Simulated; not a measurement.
**Run report: SiH$_{4}$SeO, single-point calculation**

- system: SiH$_{4}$SeO
- method: RKS r2SCAN-D4/def2-TZVPP

The geometry comes from this level: PBE0-D4/def2-TZVP.

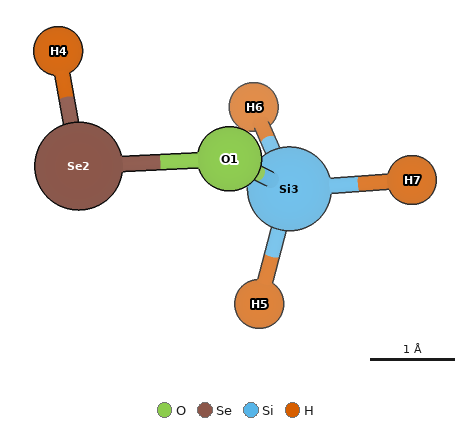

Fig. 1: The structure as given in the input (ball-and-stick view, seen at a tilt; atoms are numbered from 1 in the order of the input).

Input file:
```yaml
crystal:
  periodic: [false, false, false]
  atoms:
    - {symbol: O, position_ang: [0.049089, -0.981995, 0.369744]}
    - {symbol: Se, position_ang: [-1.524420, -1.381007, -0.408330]}
    - {symbol: Si, position_ang: [0.713373, 0.499954, 0.012007]}
    - {symbol: H, position_ang: [-2.373352, -0.721601, 0.603989]}
    - {symbol: H, position_ang: [0.934503, 0.644820, -1.449193]}
    - {symbol: H, position_ang: [-0.178227, 1.594012, 0.479373]}
    - {symbol: H, position_ang: [2.003415, 0.534593, 0.742740]}
basis:
  gaussian: {orbitals: def2-TZVPP}
hamiltonian: {xc: r2scan, dispersion: d4}
```

Run on 2 threads of Arm Neoverse V2, 95 GiB of memory available, shared host.

Launch command:
```bash
dft run in.yaml --threads 2 --pin off --events-out ev --progress --plain --max-ram 4352MiB
```

The program's output:
```
Functional definition: r2SCAN
  name "r2SCAN"
  cite "Furness, Kaplan, Ning, Perdew & Sun, J. Phys. Chem. Lett. 11, 8208 (2020) doi:10.1021/acs.jpclett.0c02405"
  cite "Furness, Kaplan, Ning, Perdew & Sun, J. Phys. Chem. Lett. 11, 9248 (2020) doi:10.1021/acs.jpclett.0c03077"
  parent r2scan
  parameter k0 = 0.174
  parameter k1 = 0.065
  parameter a1 = 4.9479
  exchange = r2scan_x(k0 = k0, k1 = k1, a1 = a1)
  correlation = r2scan_c
1062 factors; their error is unknown
mean field evaluation 1: about -75333.7229 eV, gradient 5.4e1 eV
mean field evaluation 2: about -75294.5451 eV, gradient 1.4e2 eV
mean field evaluation 4: about -75338.5888 eV, gradient 5.6e0 eV
mean field evaluation 8: about -75338.6309 eV, gradient 2.6e-1 eV
mean field evaluation 16: about -75338.6310 eV, gradient 5.0e-5 eV
mean field -75338.63098914 eV, -2768.6436224926 hartree, gradient 5.0e-5 eV, S^2 0.000000; 0 other end points of the search recorded, 0 dependent functions left out
reference -75338.63100067 eV, -2768.6436229164 hartree; 30, 30 occupied and 147, 147 virtual orbitals, 1062 factors
Total energy: -75338.66274433 eV, -2768.6447894745 hartree
```

Results in brief:

- outcome: converged
- total energy: −75338.6627 eV
- mean-field energy: −75338.6310 eV
- dispersion energy: −0.0317 eV
- SCF solution under orbital rotations: stable
- wall time: 4.3 s (CPU time 8.1 s)
- peak memory: 0.21 GiB
